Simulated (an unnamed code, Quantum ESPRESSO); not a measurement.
# GaN (Fm-3m): what a setting does to the phonons, part 2 of 4

Wanted: convergence of the phonon frequencies of GaN (Fm-3m).

Quantum ESPRESSO 7.5; DFT LDA, scalar-relativistic, plane waves, GBRV ultrasoft pseudopotentials.

So far. Step 2 (A first look): A gap of 0.21 eV on this mesh is too small to trust, so smearing is kept; the start stands at -14 GPa. Step 4 (Ground state): The cell stands at -0.20 GPa, close enough for phonons. The relaxed cell has a = 4.184 Å (conventional setting).

## (5) Linear response at Γ

At q = 0 one unit cell holds all displacements; symmetry groups them into irreducible representations that are solved one by one. With smeared occupations no response to a homogeneous field can be asked.

Contents of ph.in:

```
phonons
 &inputph
    prefix='x',
    outdir='./tmp',
    fildyn='g.dyn',
    tr2_ph=1.0d-18,
    alpha_mix(1)=0.4,
    nmix_ph=8,
 /
0.000000000 0.000000000 0.000000000
```

On the command line:

```
$ OMP_NUM_THREADS=1 mpirun -n 4 ph.x -nk 4 -in ph.in > ph.out
```

Output:

```text
[banners, grids, parts of the stress and lines that vanish by symmetry left out]
[banner, memory and clock lines left out]
Program PHONON v.7.5

     ./tmp/x.save/

     IMPORTANT: XC functional enforced from input :
     Exchange-correlation= PZ
                           (   1   1   0   0   0   0   0)
     Any further DFT definition will be discarded
     Please, verify this is what you really want

     G-vector sticks info

     Reading collected, re-writing distributed wavefunctions in ./tmp/

     Number and degeneracy of irreps per q-point
       N         xq(1)         xq(2)         xq(3)   N irreps
       1   0.000000000   0.000000000   0.000000000       2
        3   3

     Calculation of q =    0.0000000   0.0000000   0.0000000

     phonons

     bravais-lattice index     =            0
     lattice parameter (alat)  =       5.5902  a.u.
     unit-cell volume          =     123.5256 (a.u.)^3
     number of atoms/cell      =            2
     number of atomic types    =            2
     kinetic-energy cut-off    =      45.0000  Ry
     charge density cut-off    =     270.0000  Ry
     convergence threshold     =      1.0E-18
     beta                      =       0.4000
     number of iterations used =            8
     Exchange-correlation= PZ
                           (   1   1   0   0   0   0   0)

     celldm(1)=    5.59016  celldm(2)=    0.00000  celldm(3)=    0.00000
     celldm(4)=    0.00000  celldm(5)=    0.00000  celldm(6)=    0.00000

     crystal axes: (cart. coord. in units of alat)
               a(1) = ( -0.7071  0.0000  0.7071 )
               a(2) = (  0.0000  0.7071  0.7071 )
               a(3) = ( -0.7071  0.7071  0.0000 )

     reciprocal axes: (cart. coord. in units 2 pi/alat)
               b(1) = ( -0.7071 -0.7071  0.7071 )
               b(2) = (  0.7071  0.7071  0.7071 )
               b(3) = ( -0.7071  0.7071 -0.7071 )

     Atoms inside the unit cell:

     Cartesian axes

     site n.  atom      mass           positions (alat units)
        1  Ga     69.7230   tau(    1) = (    0.00000    0.00000    0.00000  )
        2  N      14.0070   tau(    2) = (   -0.70711    0.70711    0.70711  )

     Computing dynamical matrix for
                    q = (   0.0000000   0.0000000   0.0000000 )

     49 Sym.Ops. (with q -> -q+G )

     G cutoff =  213.7234  (   9305 G-vectors)     FFT grid: ( 30, 30, 30)
     G cutoff =  142.4822  (   5029 G-vectors)  smooth grid: ( 24, 24, 24)

     number of k points=    72  Gaussian smearing, width (Ry)=  0.0020
                       cart. coord. in units 2pi/alat
        k(    1) = (   0.0000000   0.0000000   0.0000000), wk =   0.0011574
        k(    2) = (  -0.0589256   0.0589256  -0.0589256), wk =   0.0092593
        k(    3) = (  -0.1178511   0.1178511  -0.1178511), wk =   0.0092593
        [... further k-points left out ...]

     PseudoPot. # 1 for Ga read from file:
     ./pseudo/Ga.upf
     Pseudo is Ultrasoft + core correction, Zval = 19.0
     Using radial grid of  871 points,  6 beta functions with:
                l(1) =   0
                l(2) =   0
                l(3) =   1
                l(4) =   1
                l(5) =   2
                l(6) =   2
     Q(r) pseudized with  8 coefficients,  rinner =    1.250   1.250   1.250
                                                       1.250   1.250

     PseudoPot. # 2 for N  read from file:
     ./pseudo/N.upf
     Pseudo is Ultrasoft + core correction, Zval =  5.0
     Using radial grid of  729 points,  4 beta functions with:
                l(1) =   0
                l(2) =   0
                l(3) =   1
                l(4) =   1
     Q(r) pseudized with  8 coefficients,  rinner =    0.900   0.900   0.900

     Mode symmetry, O_h (m-3m)  point group:

     Atomic displacements:
     There are    2 irreducible representations

     Representation     1      3 modes -  To be done

     Representation     2      3 modes -  To be done

     Alpha used in Ewald sum =   2.6000

     Representation #   1 modes #   1   2   3

     Self-consistent Calculation
      thresh= 1.000E-02 alpha_mix =  0.400 |ddv_scf|^2 =  1.003E-06
      thresh= 1.001E-04 alpha_mix =  0.400 |ddv_scf|^2 =  1.335E-07
      thresh= 3.654E-05 alpha_mix =  0.400 |ddv_scf|^2 =  2.529E-10
      thresh= 1.590E-06 alpha_mix =  0.400 |ddv_scf|^2 =  4.520E-12
      thresh= 2.126E-07 alpha_mix =  0.400 |ddv_scf|^2 =  4.819E-13
      thresh= 6.942E-08 alpha_mix =  0.400 |ddv_scf|^2 =  5.358E-15
      thresh= 7.320E-09 alpha_mix =  0.400 |ddv_scf|^2 =  3.913E-17
      thresh= 6.255E-10 alpha_mix =  0.400 |ddv_scf|^2 =  7.768E-19

     End of self-consistent calculation

     Convergence has been achieved

     Representation #   2 modes #   4   5   6

     Self-consistent Calculation
      thresh= 1.000E-02 alpha_mix =  0.400 |ddv_scf|^2 =  3.508E-05
      thresh= 5.923E-04 alpha_mix =  0.400 |ddv_scf|^2 =  7.375E-06
      thresh= 2.716E-04 alpha_mix =  0.400 |ddv_scf|^2 =  5.990E-08
      thresh= 2.448E-05 alpha_mix =  0.400 |ddv_scf|^2 =  8.532E-10
      thresh= 2.921E-06 alpha_mix =  0.400 |ddv_scf|^2 =  4.334E-11
      thresh= 6.583E-07 alpha_mix =  0.400 |ddv_scf|^2 =  1.263E-12
      thresh= 1.124E-07 alpha_mix =  0.400 |ddv_scf|^2 =  1.232E-15
      thresh= 3.511E-09 alpha_mix =  0.400 |ddv_scf|^2 =  3.749E-16
      thresh= 1.936E-09 alpha_mix =  0.400 |ddv_scf|^2 =  5.413E-19

     End of self-consistent calculation

     Convergence has been achieved

     Number of q in the star =    1
     List of q in the star:
          1   0.000000000   0.000000000   0.000000000

     Diagonalizing the dynamical matrix

     q = (    0.000000000   0.000000000   0.000000000 )

 **************************************************************************
     freq (    1) =      -0.301970 [THz] =     -10.072636 [cm-1]
     freq (    2) =      -0.301970 [THz] =     -10.072636 [cm-1]
     freq (    3) =      -0.301970 [THz] =     -10.072636 [cm-1]
     freq (    4) =       7.835119 [THz] =     261.351440 [cm-1]
     freq (    5) =       7.835119 [THz] =     261.351440 [cm-1]
     freq (    6) =       7.835119 [THz] =     261.351440 [cm-1]
 **************************************************************************

     Mode symmetry, O_h (m-3m)  point group:

     freq (   1-   3) =        -10.1  [cm-1]   --> T_1u G_15  G_4- I
     freq (   4-   6) =        261.4  [cm-1]   --> T_1u G_15  G_4- I
```

This step gave:

```
largest acoustic frequency at the zone centre before the sum rule : -10.07 cm⁻¹
highest optical zone-centre mode (no LO-TO term)                  : 261.4 cm⁻¹
lowest optical zone-centre mode                                   : 261.4 cm⁻¹
```

Optical modes; normalised displacements of the dynamical-matrix file. The modes at Γ (shares of kinetic energy by element, %):

| mode | frequency (cm⁻¹) | symmetry | Ga % | N % |
| --- | --- | --- | --- | --- |
| 1 | 261.4 | T1u | 17 | 83 |
| 2 | 261.4 | T1u | 17 | 83 |
| 3 | 261.4 | T1u | 17 | 83 |

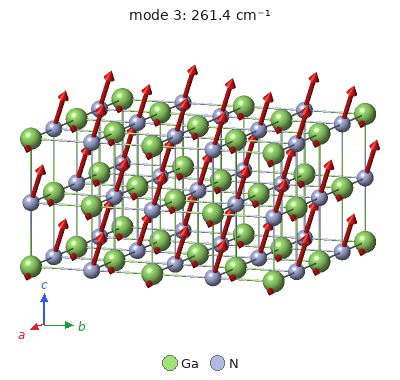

Displacement patterns of mode 3 at Γ; arrows are exaggerated. 2×2×1 conventional cells are drawn. Some periodic images of atoms are drawn too.

The acoustic modes at Γ come out as far as 10.1 cm⁻¹ from zero, where they should vanish, a sizeable error of basis and grid.

## (6) Zone-centre analysis

A rigid shift of the crystal must cost nothing, but grids and finite bases break this; the acoustic sum rule is imposed before the matrix is diagonalised again.

Contents of dynmat.in:

```
 &input
    fildyn='g.dyn',
    asr='simple',
 /
```

On the command line:

```
$ dynmat.x -in dynmat.in > dynmat.out
```

Output:

```text
[banner, memory and clock lines left out]
Program DYNMAT v.7.5

     Reading Dynamical Matrix from file g.dyn
     ...Force constants read
     ...epsilon and Z* not read (not found on file)
     A direction for q was not specified:TO-LO splitting will be absent

     Polarizability (A^3 units)
     multiply by 1.000000 for Clausius-Mossotti correction
         0.000000    0.000000    0.000000
         0.000000    0.000000    0.000000
         0.000000    0.000000    0.000000

     IR activities are in (D/A)^2/amu units

# mode   [cm-1]    [THz]      IR
    1     -0.00   -0.0000    0.0000
    2     -0.00   -0.0000    0.0000
    3      0.00    0.0000    0.0000
    4    261.53    7.8406    0.0000
    5    261.53    7.8406    0.0000
    6    261.53    7.8406    0.0000
```

Numbers from this step:

```
highest optical zone-centre mode (no LO-TO term) : 261.5 cm⁻¹
lowest optical zone-centre mode                  : 261.5 cm⁻¹
```

Zone-centre frequencies as printed; negative means imaginary. Modes:

```csv
mode,frequency (cm⁻¹)
1,0
2,0
3,0
4,261.5
5,261.5
6,261.5
```

The rule moves no optical mode by more than 0.2 cm⁻¹.

## (7) Self-consistent run for the response, degauss 0.003 Ry

Smearing blurs the Fermi surface: a wide one hides Kohn anomalies, a narrow one needs more k-points.

Contents of scf.in:

```
 &control
    calculation='scf',
    prefix='x',
    outdir='./tmp',
    pseudo_dir='./pseudo',
    tprnfor=.true.,
    tstress=.true.,
 /
 &system
    ibrav=0,
    nat=2,
    ntyp=2,
    ecutwfc=45.0,
    ecutrho=270.0,
    occupations='smearing',
    smearing='gaussian',
    degauss=0.003,
 /
 &electrons
    conv_thr=1.0d-12,
    mixing_beta=0.7,
    electron_maxstep=100,
 /
ATOMIC_SPECIES
 Ga     69.7230  Ga.upf
 N      14.0070  N.upf
CELL_PARAMETERS angstrom
    -2.091751626    0.000000000    2.091751626
     0.000000000    2.091751626    2.091751626
    -2.091751626    2.091751626    0.000000000
ATOMIC_POSITIONS crystal
 Ga     0.000000000   0.000000000   0.000000000
 N      0.500000000   0.500000000   0.500000000
K_POINTS automatic
 12 12 12 0 0 0
```

On the command line:

```
$ OMP_NUM_THREADS=1 mpirun -n 4 pw.x -nk 4 -in scf.in > scf.out
```

Output:

```text
[banners, grids, parts of the stress and lines that vanish by symmetry left out]
[banner, memory and clock lines left out]
Program PWSCF v.7.5

[...]
kinetic-energy cutoff     =      45.0000  Ry
     charge density cutoff     =     270.0000  Ry
     scf convergence threshold =      1.0E-12
[...]
Exchange-correlation= SLA  PZ   NOGX NOGC
                           (   1   1   0   0   0   0   0)
[...]
48 Sym. Ops., with inversion, found
[...]
number of k points=    72  Gaussian smearing, width (Ry)=  0.0030
[...]
End of self-consistent calculation
[...]
the Fermi energy is    15.1631 ev
!    total energy              =    -435.15148475 Ry
[...]
convergence has been achieved in  10 iterations
[...]
atom    1 type  1   force =     0.00000000   -0.00000000    0.00000000
     atom    2 type  2   force =    -0.00000000    0.00000000   -0.00000000
     Total force =     0.000000     Total SCF correction =     0.000000
[...]
total   stress  (Ry/bohr**3)                   (kbar)     P=       -1.98
[...]
XML data file, charge density, pseudopotentials, collected wavefunctions
```

## (8) Linear response at Γ, degauss 0.003 Ry

It starts from a fresh copy of the ground state of step 7.

Changes to ph.in since step 5:

```diff
@@ -4,3 +4,3 @@
     outdir='./tmp',
-    fildyn='g.dyn',
+    fildyn='s.dyn',
     tr2_ph=1.0d-18,
```

On the command line:

```
$ OMP_NUM_THREADS=1 mpirun -n 4 ph.x -nk 4 -in ph.in > ph.out
```

Output:

```text
[banners, grids, parts of the stress and lines that vanish by symmetry left out]
[banner, memory and clock lines left out]
Program PHONON v.7.5

[...]
Exchange-correlation= PZ
                           (   1   1   0   0   0   0   0)
[...]
kinetic-energy cut-off    =      45.0000  Ry
     charge density cut-off    =     270.0000  Ry
     convergence threshold     =      1.0E-18
[...]
Exchange-correlation= PZ
                           (   1   1   0   0   0   0   0)
[...]
q = (   0.0000000   0.0000000   0.0000000 )
     49 Sym.Ops. (with q -> -q+G )
     G cutoff =  213.7234  (   9305 G-vectors)     FFT grid: ( 30, 30, 30)
     G cutoff =  142.4822  (   5029 G-vectors)  smooth grid: ( 24, 24, 24)
     number of k points=    72  Gaussian smearing, width (Ry)=  0.0030
[...]
Mode symmetry, O_h (m-3m)  point group:
[...]
Representation #   1 modes #   1   2   3
[...]
End of self-consistent calculation
     Convergence has been achieved
     Representation #   2 modes #   4   5   6
[...]
End of self-consistent calculation
     Convergence has been achieved
[...]
q = (    0.000000000   0.000000000   0.000000000 )
[...]
freq (    1) =      -0.302792 [THz] =     -10.100055 [cm-1]
     freq (    2) =      -0.302792 [THz] =     -10.100055 [cm-1]
     freq (    3) =      -0.302792 [THz] =     -10.100055 [cm-1]
     freq (    4) =       7.835103 [THz] =     261.350890 [cm-1]
     freq (    5) =       7.835103 [THz] =     261.350890 [cm-1]
     freq (    6) =       7.835103 [THz] =     261.350890 [cm-1]
[...]
Mode symmetry, O_h (m-3m)  point group:
     freq (   1-   3) =        -10.1  [cm-1]   --> T_1u G_15  G_4- I
     freq (   4-   6) =        261.4  [cm-1]   --> T_1u G_15  G_4- I
```

## (9) Self-consistent run for the response, degauss 0.006 Ry

Changes to scf.in since step 7:

```diff
@@ -16,3 +16,3 @@
     smearing='gaussian',
-    degauss=0.003,
+    degauss=0.006,
  /
```

On the command line:

```
$ OMP_NUM_THREADS=1 mpirun -n 4 pw.x -nk 4 -in scf.in > scf.out
```

Output:

```text
[banners, grids, parts of the stress and lines that vanish by symmetry left out]
[banner, memory and clock lines left out]
Program PWSCF v.7.5

[...]
kinetic-energy cutoff     =      45.0000  Ry
     charge density cutoff     =     270.0000  Ry
     scf convergence threshold =      1.0E-12
[...]
Exchange-correlation= SLA  PZ   NOGX NOGC
                           (   1   1   0   0   0   0   0)
[...]
48 Sym. Ops., with inversion, found
[...]
number of k points=    72  Gaussian smearing, width (Ry)=  0.0060
[...]
End of self-consistent calculation
[...]
the Fermi energy is    15.1708 ev
!    total energy              =    -435.15148475 Ry
[...]
convergence has been achieved in  10 iterations
[...]
atom    1 type  1   force =    -0.00000000   -0.00000000    0.00000000
     atom    2 type  2   force =     0.00000000    0.00000000    0.00000000
     Total force =     0.000000     Total SCF correction =     0.000000
[...]
total   stress  (Ry/bohr**3)                   (kbar)     P=       -1.98
[...]
XML data file, charge density, pseudopotentials, collected wavefunctions
```

## (10) Linear response at Γ, degauss 0.006 Ry

It starts from a fresh copy of the ground state of step 9.

ph.in is that of step 8.

On the command line:

```
$ OMP_NUM_THREADS=1 mpirun -n 4 ph.x -nk 4 -in ph.in > ph.out
```

Output:

```text
[banners, grids, parts of the stress and lines that vanish by symmetry left out]
[banner, memory and clock lines left out]
Program PHONON v.7.5

[...]
Exchange-correlation= PZ
                           (   1   1   0   0   0   0   0)
[...]
kinetic-energy cut-off    =      45.0000  Ry
     charge density cut-off    =     270.0000  Ry
     convergence threshold     =      1.0E-18
[...]
Exchange-correlation= PZ
                           (   1   1   0   0   0   0   0)
[...]
q = (   0.0000000   0.0000000   0.0000000 )
     49 Sym.Ops. (with q -> -q+G )
     G cutoff =  213.7234  (   9305 G-vectors)     FFT grid: ( 30, 30, 30)
     G cutoff =  142.4822  (   5029 G-vectors)  smooth grid: ( 24, 24, 24)
     number of k points=    72  Gaussian smearing, width (Ry)=  0.0060
[...]
Mode symmetry, O_h (m-3m)  point group:
[...]
Representation #   1 modes #   1   2   3
[...]
End of self-consistent calculation
     Convergence has been achieved
     Representation #   2 modes #   4   5   6
[...]
End of self-consistent calculation
     Convergence has been achieved
[...]
q = (    0.000000000   0.000000000   0.000000000 )
[...]
freq (    1) =      -0.302980 [THz] =     -10.106326 [cm-1]
     freq (    2) =      -0.302980 [THz] =     -10.106326 [cm-1]
     freq (    3) =      -0.302980 [THz] =     -10.106326 [cm-1]
     freq (    4) =       7.835087 [THz] =     261.350376 [cm-1]
     freq (    5) =       7.835087 [THz] =     261.350376 [cm-1]
     freq (    6) =       7.835087 [THz] =     261.350376 [cm-1]
[...]
Mode symmetry, O_h (m-3m)  point group:
     freq (   1-   3) =        -10.1  [cm-1]   --> T_1u G_15  G_4- I
     freq (   4-   6) =        261.4  [cm-1]   --> T_1u G_15  G_4- I
```

## (11) Ground state, degauss 0.01 Ry

Changes to scf.in since step 9:

```diff
@@ -16,3 +16,3 @@
     smearing='gaussian',
-    degauss=0.006,
+    degauss=0.01,
  /
```

On the command line:

```
$ OMP_NUM_THREADS=1 mpirun -n 4 pw.x -nk 4 -in scf.in > scf.out
```

Output:

```text
[banners, grids, parts of the stress and lines that vanish by symmetry left out]
[banner, memory and clock lines left out]
Program PWSCF v.7.5

[...]
kinetic-energy cutoff     =      45.0000  Ry
     charge density cutoff     =     270.0000  Ry
     scf convergence threshold =      1.0E-12
[...]
Exchange-correlation= SLA  PZ   NOGX NOGC
                           (   1   1   0   0   0   0   0)
[...]
48 Sym. Ops., with inversion, found
[...]
number of k points=    72  Gaussian smearing, width (Ry)=  0.0100
[...]
End of self-consistent calculation
[...]
the Fermi energy is    15.1878 ev
!    total energy              =    -435.15148480 Ry
[...]
convergence has been achieved in  10 iterations
[...]
atom    1 type  1   force =     0.00000000    0.00000000   -0.00000000
     atom    2 type  2   force =    -0.00000000   -0.00000000    0.00000000
     Total force =     0.000000     Total SCF correction =     0.000000
[...]
total   stress  (Ry/bohr**3)                   (kbar)     P=       -1.98
[...]
XML data file, charge density, pseudopotentials, collected wavefunctions
```

## (12) Zone-centre response, degauss 0.01 Ry

It starts from a fresh copy of the ground state of step 11.

ph.in is that of step 10.

On the command line:

```
$ OMP_NUM_THREADS=1 mpirun -n 4 ph.x -nk 4 -in ph.in > ph.out
```

Output:

```text
[banners, grids, parts of the stress and lines that vanish by symmetry left out]
[banner, memory and clock lines left out]
Program PHONON v.7.5

[...]
Exchange-correlation= PZ
                           (   1   1   0   0   0   0   0)
[...]
kinetic-energy cut-off    =      45.0000  Ry
     charge density cut-off    =     270.0000  Ry
     convergence threshold     =      1.0E-18
[...]
Exchange-correlation= PZ
                           (   1   1   0   0   0   0   0)
[...]
q = (   0.0000000   0.0000000   0.0000000 )
     49 Sym.Ops. (with q -> -q+G )
     G cutoff =  213.7234  (   9305 G-vectors)     FFT grid: ( 30, 30, 30)
     G cutoff =  142.4822  (   5029 G-vectors)  smooth grid: ( 24, 24, 24)
     number of k points=    72  Gaussian smearing, width (Ry)=  0.0100
[...]
Mode symmetry, O_h (m-3m)  point group:
[...]
Representation #   1 modes #   1   2   3
[...]
End of self-consistent calculation
     Convergence has been achieved
     Representation #   2 modes #   4   5   6
[...]
End of self-consistent calculation
     Convergence has been achieved
[...]
q = (    0.000000000   0.000000000   0.000000000 )
[...]
freq (    1) =      -0.303478 [THz] =     -10.122923 [cm-1]
     freq (    2) =      -0.303478 [THz] =     -10.122923 [cm-1]
     freq (    3) =      -0.303478 [THz] =     -10.122923 [cm-1]
     freq (    4) =       7.835119 [THz] =     261.351434 [cm-1]
     freq (    5) =       7.835119 [THz] =     261.351434 [cm-1]
     freq (    6) =       7.835119 [THz] =     261.351434 [cm-1]
[...]
Mode symmetry, O_h (m-3m)  point group:
     freq (   1-   3) =        -10.1  [cm-1]   --> T_1u G_15  G_4- I
     freq (   4-   6) =        261.4  [cm-1]   --> T_1u G_15  G_4- I
```

The highest optical mode lies at 261.4 cm⁻¹, +0.0 from the run before.

## (13) Self-consistent run for the response, degauss 0.02 Ry

Changes to scf.in since step 11:

```diff
@@ -16,3 +16,3 @@
     smearing='gaussian',
-    degauss=0.01,
+    degauss=0.02,
  /
```

On the command line:

```
$ OMP_NUM_THREADS=1 mpirun -n 4 pw.x -nk 4 -in scf.in > scf.out
```

Output:

```text
[banners, grids, parts of the stress and lines that vanish by symmetry left out]
[banner, memory and clock lines left out]
Program PWSCF v.7.5

[...]
kinetic-energy cutoff     =      45.0000  Ry
     charge density cutoff     =     270.0000  Ry
     scf convergence threshold =      1.0E-12
[...]
Exchange-correlation= SLA  PZ   NOGX NOGC
                           (   1   1   0   0   0   0   0)
[...]
48 Sym. Ops., with inversion, found
[...]
number of k points=    72  Gaussian smearing, width (Ry)=  0.0200
[...]
End of self-consistent calculation
[...]
the Fermi energy is    15.2932 ev
!    total energy              =    -435.15149387 Ry
[...]
convergence has been achieved in  12 iterations
[...]
atom    1 type  1   force =    -0.00000000   -0.00000000    0.00000000
     atom    2 type  2   force =     0.00000000    0.00000000    0.00000000
     Total force =     0.000000     Total SCF correction =     0.000000
[...]
total   stress  (Ry/bohr**3)                   (kbar)     P=       -1.59
[...]
XML data file, charge density, pseudopotentials, collected wavefunctions
```

(Continued in part 3 of 4.)

[Host names and launcher messages were left out of these logs when they were recorded.]

[Logs are printed without paths, hosts, clocks, repeated set-up lines and the standing remarks that a program may print on its own settings, such as how far it seeks lower states.]

[Hosts, paths, dates, database ids (printed as entryN), source tags and the programs' standing remarks are cut or masked in the printed files.]
